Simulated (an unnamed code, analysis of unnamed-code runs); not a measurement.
# Reproducing a measured hyperfine coupling: F+ centre in corundum, part 2 of 2

Aim: the hyperfine coupling of the F+ centre in corundum, to be set beside the measurement. Set-up: PBEsol, 80-site cell, PBEsol lattice, 420 eV, k: the single point 1/4 1/4 1/4 then 2x2x2 shifted 0.5 0.5 0.5. The model is a cell of 80 host atoms with 1 O taken out. The isotropic coupling follows from the spin density at the nucleus, the nuclear g-factor and the total spin. A local or semilocal functional is the cheapest first rung.

unnamed code; PBEsol, 80-site cell, PBEsol lattice, 420 eV, k: the single point 1/4 1/4 1/4 then 2x2x2 shifted 0.5 0.5 0.5.

So far: Starting point; Relaxation, charge +1.

## (2) Relaxation, charge +1 (continued)

Level of this step: plane-wave PAW DFT, PBEsol; relaxation of all atoms of a defect supercell (unnamed code).

The steps of the relaxation:

```csv
step,energy less that of the first step (eV),largest force component (eV/Å)
1,0.0000,1.8769
2,-0.5824,0.6660
3,-0.7070,0.1459
4,-0.7183,0.0612
5,-0.7207,0.0022
```

Forces are held to the 2 operations that the run works with; a distortion that breaks them can't arise in this run.

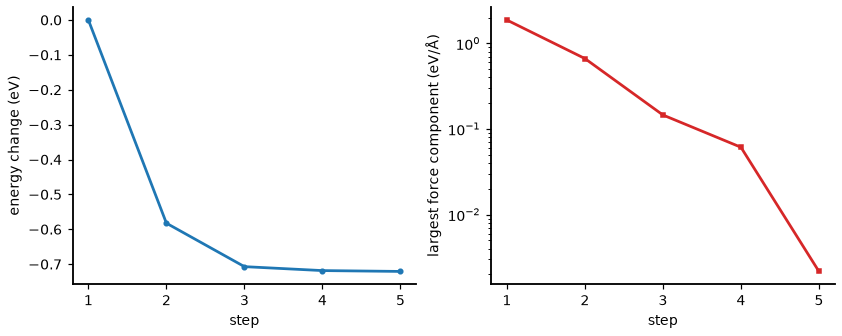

Energy and largest force along the relaxation.

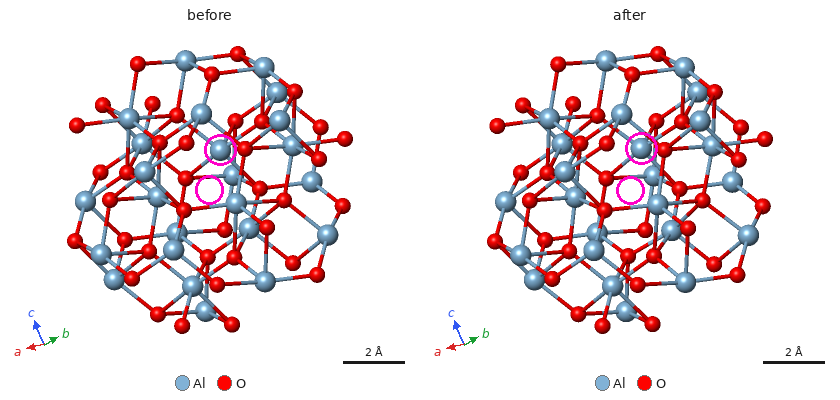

Before and after: the atoms that start within 5 Å of the centre. Al31, which moves most, is ringed if it is among them. A ring with no atom in it marks the empty centre.

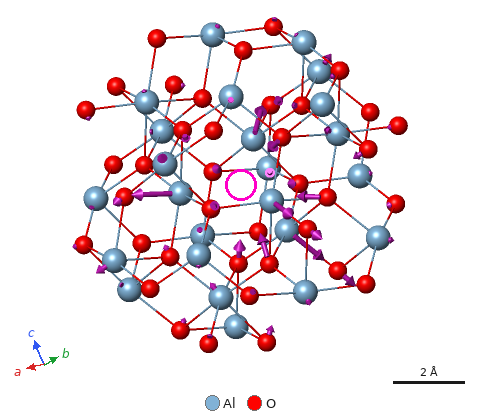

Displacements in the relaxation near the centre, exaggerated; the longest in the cell stands for 0.11 Å. A ring marks the centre wherever it is empty.

The atoms that moved most (Å):

```csv
atom,dx,dy,dz,length
Al31,-0.037,-0.084,-0.064,0.111
Al71,0.091,-0.010,0.064,0.111
Al24,-0.031,0.071,0.067,0.103
Al23,-0.046,0.062,-0.067,0.103
O69,-0.004,-0.062,0.008,0.062
O8,0.055,-0.027,-0.008,0.062
O27,-0.019,-0.029,0.036,0.050
O35,0.034,0.002,-0.036,0.050
```

The atoms nearest to the centre after the run:

```csv
atom,distance (Å)
Al31,1.970
Al71,1.970
Al23,2.079
Al24,2.079
O69,2.471
O8,2.471
O26,2.599
O65,2.599
```

Numbers from this step:

* free energy: -43275.7509 eV
* total moment: 1 μB
* integral of the absolute spin density: 1.032 μB
* spin contamination: 0.002009

The relaxation ends 9.1 meV an atom lower, with a largest force component of 0.0022 eV/Å.

## (3) Contact spin densities

The relaxed structure is kept, and the final numbers are taken at the final level and k-points.

This step: plane-wave PAW DFT, PBEsol; single point of a defect supercell.

The input, point/input.yaml:

```yaml
crystal:
  lattice:
    - [4.77379118, 2.75614962, 8.67639446]
    - [-4.77379118, 2.75614962, 8.67639446]
    - [0.0, -5.51229924, 8.67639446]
  atoms:
    - { symbol: Al, position: [0.17504528, 0.177684108, 0.175083454] }
    - { symbol: Al, position: [0.073792604, 0.074577703, 0.072199781] }
[... 5 atom lines left out ...]
    - { symbol: O, position: [0.2259313, 0.020175462, 0.378022006] }
[... 6 atom lines left out ...]
    - { symbol: O, position: [0.277985111, 0.474374806, 0.625181576] }
[... 7 atom lines left out ...]
    - { symbol: Al, position: [0.320289689, 0.829980785, 0.313850257] }
    - { symbol: Al, position: [0.429710311, 0.936149743, 0.420019215] }
[... 1 atom line left out ...]
    - { symbol: O, position: [0.12748285, 0.777336397, 0.472675312] }
    - { symbol: O, position: [0.469695355, 0.626674697, 0.282765655] }
[... 3 atom lines left out ...]
    - { symbol: Al, position: [0.164706793, 0.672382163, 0.683708638] }
[... 3 atom lines left out ...]
    - { symbol: O, position: [0.280304645, 0.967234345, 0.623325303] }
[... 1 atom line left out ...]
    - { symbol: O, position: [0.472014889, 0.624818424, 0.775625194] }
[... 27 atom lines left out ...]
    - { symbol: O, position: [0.62251715, 0.777324688, 0.472663603] }
[... 3 atom lines left out ...]
    - { symbol: O, position: [0.5240687, 0.871977994, 0.229824538] }
[... 1 atom line left out ...]
    - { symbol: Al, position: [0.585293207, 0.566291362, 0.577617837] }
[... 7 atom lines left out ...]
    - { symbol: O, position: [0.527989922, 0.8752574, 0.721296747] }
total_charge: 1
basis:
  ecutwfc: 420
  xc_grid: 2
hamiltonian:
  xc: pbesol
kpoints:
  mp_grid: { grid: [2, 2, 2], shift: [0.5, 0.5, 0.5] }
magnetization:
  spin_polarized: true
  initial_magnetization: 1
  spin_locking: { lock_magnetization: hard }
scf:
  occupations: { method: fermi_dirac, width: 0.01 }
  max_iter: 120
output:
  forces: true
  efg: {}
  eigenvalues: true
checkpoint:
  read: "../relax.run"
```

Started as:

```bash
> dft run input.yaml --threads 2 --pin off --max-ram 3768MiB --backend cpu --events-out ev --progress --plain --runs-dir out
```

Numbers of over 12 decimals in the logs are rounded to 6 here.

Log:

```text
[...]
Crystal: 79 atoms, lattice volume = 684.947 Å³
Basis set: ecut = 420 eV, 13367 PW (Γ), exchange–correlation on 144×144×144 points (8 copies of the dense FFT grid, shifted against one another)
Bands: 268, of which v1, the nominal top of the filled ones, is band 189 counted from 1 (188 counted from 0)
Symmetry: 2 space group operations
[...]
k-points: 3 of 8 (time reversal used)
[...]
Starting moments: Σ|m| = 1 μB on 79 of 79 sites; this step starts from the density that it was given
[...]
iter 1 solved again at ethr=3.46e-7 eV; its pass at ethr=3.10e-3 eV (dr2=1.31e-3 eV) is discarded
[...]
atom  27  O  V_zz =    -3.545194   η = 0.6305   by run symmetry: allowed
[...]
atom  31  Al V_zz =    +2.262107   η = 0.2686   by run symmetry: allowed
[...]
atom  35  O  V_zz =    -3.545194   η = 0.6305   by run symmetry: allowed
[...]
atom  65  O  V_zz =    -4.628239   η = 0.6761   by run symmetry: allowed
[...]
atom  69  O  V_zz =    -4.183724   η = 0.3498   by run symmetry: allowed
[...]
atom  71  Al V_zz =    +2.262107   η = 0.2686   by run symmetry: allowed
[...]
--- Band table (eV; the first three rows and the last of 6) ---
[...]
[... further k-points left out ...]
[key lines of the parts left out:]
SCF converged after 7 iterations
Magnetization: 1.0000 μB (189.0000 up, 188.0000 down)
Free energy (F): -43276.010638 eV
Fermi energy:    10.598330 (↑ 11.919265, ↓ 9.292662) eV
```

It took 1.7 min on 2 threads of Intel Xeon Gold 6455B (Sapphire Rapids), shared host; peak memory 2.5 GiB.

This step gave:

* free energy: -43276.0106 eV
* total moment: 1 μB
* integral of the absolute spin density: 1.028 μB
* spin contamination: 0.001931

The atoms' spheres hold 0.27 of the 1 μB, none over 0.03 μB.

Contact couplings A = (2/3) μ0 ge μB gN μN ρs / (2S h), for each element's most abundant magnetic isotope:

```csv
atom,isotope,distance from the centre (Å),contact spin density (e/Å³),A (MHz)
Al31,27Al,1.97,0.911,157.3
Al71,27Al,1.97,0.911,157.3
Al23,27Al,2.08,0.212,36.5
Al24,27Al,2.08,0.212,36.5
O26,17O,2.60,0.275,-24.7
O65,17O,2.60,0.275,-24.7
O8,17O,2.47,0.247,-22.2
O69,17O,2.47,0.247,-22.2
O15,17O,2.71,0.151,-13.5
O37,17O,2.71,0.151,-13.5
```

## (4) Outcome

```
27Al, the pair with the larger coupling  : 157.3 MHz
27Al, the pair with the smaller coupling : 36.5 MHz
integral of the absolute spin density    : 1.03 μB
time of the whole chain                  : 3.4 min on 2 threads
```

What this shows: 27Al, the pair with the larger coupling: computed 157.3 MHz, measured 147 MHz; 10.3 MHz (7 %) above the measurement. 27Al, the pair with the smaller coupling: computed 36.5 MHz, measured 29.8 MHz; 6.7 MHz (23 %) above the measurement. Only the isotropic (Fermi contact) part is computed, with core polarisation; no vibrational averaging.

[Logs are printed without paths, hosts, clocks, repeated set-up lines and the standing remarks that a program may print on its own settings, such as how far it seeks lower states.]

[Hosts, paths, dates, database ids (printed as entryN), source tags and the programs' standing remarks are cut or masked in the printed files.]

[For some hosts the program warned that the k-mesh of the response run may be too coarse for force constants and the static dielectric constant; such warnings are not shown here.]
